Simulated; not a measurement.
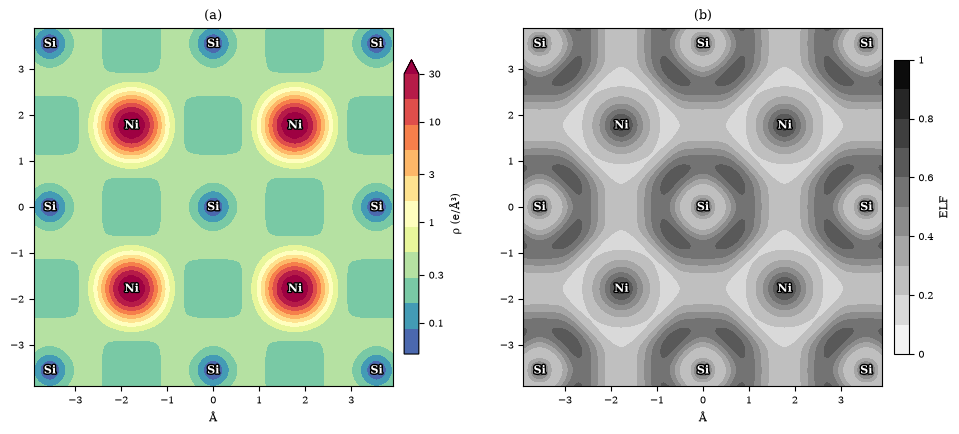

SiNi3. (a) valence charge density (pseudo); (b) ELF on the (001) plane of the conventional cell.

Space group Pm-3m; started from the SiNi3 prototype; computed pressure about −7 GPa in this cell; computed without spin polarisation.

These are results of DFT PBE, scalar-relativistic, plane waves, PAW, not measurements.

> Describe what can be read from this map.

The section cuts through Si and Ni sites.
Si–Ni (2.51 Å): ρ is about 0.34 e/Å³ halfway; the ELF peaks at about 0.65 in the valence shell of Si, 0.9 Å from its nucleus, and is about 0.40 at the midpoint.
Between the atoms the lowest density in this plane is 0.18 e/Å³.
The features right at Ni lie inside the PAW spheres, where the map follows smoothed inner orbitals and isn't to be read closely.

> Does the calculation make it a metal, or give it a gap?

It is gapless in this calculation (a metal or semimetal).

Run time: the PBE single point behind this (4 atoms in its input) took 2.5 s of wall time on 4 threads of AMD EPYC 7R43 (Zen 3), with a peak memory of 0.43 GiB. The host was shared, and the program was a development build.
